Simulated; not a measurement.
# Band structure of MnF₂ by spin

MnF₂, tetragonal, space group P4₂/mnm (No. 136); a = 4.874 Å and c = 3.311 Å. Computed with LDA+U (a plane-wave cutoff of 420 eV and 6 × 6 × 8 k-points). The cell of 6 atoms carries a moment of 10.00 μB. Zero is the Fermi level, the same for both spins.

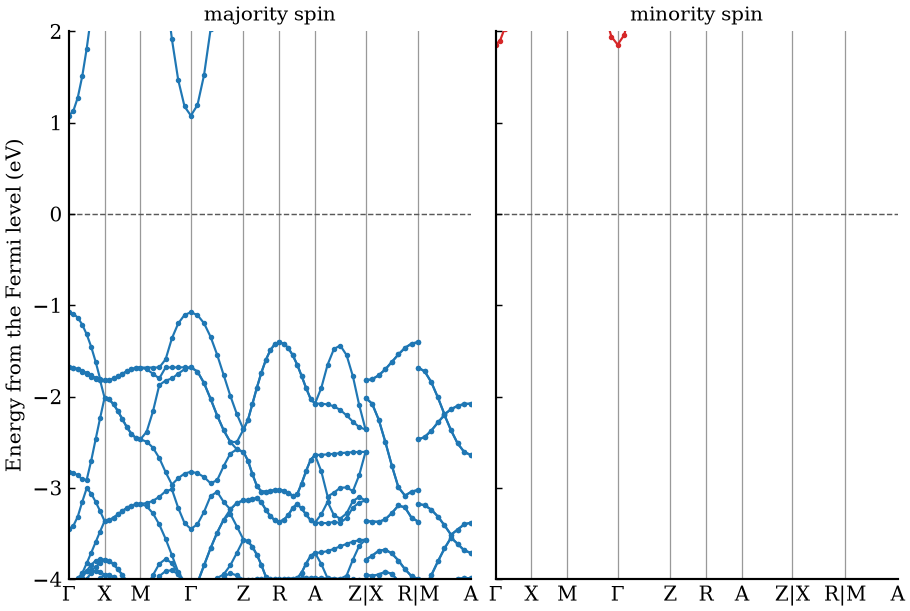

The majority spin has a gap of 2.15 eV at the Fermi level on these lines, from −1.08 to 1.08 eV. The minority spin has a gap of 5.94 eV at the Fermi level on these lines, from −4.08 to 1.85 eV. The bands are those of this one magnetic state; whether another order of the moments lies lower isn't tested here.

What the underlying runs cost (LDA+U, spin-polarised, MnF2, 6 atoms, k-mesh 6×6×8, cutoff 420 eV), all on 4 threads of Arm Neoverse V2, shared host:

| run | dense mesh | wall time |
| --- | --- | --- |
| SCF | – | 7.2 s |
| SCF, dense-mesh levels and bands, from a saved state | 10×10×16 | 14 s |
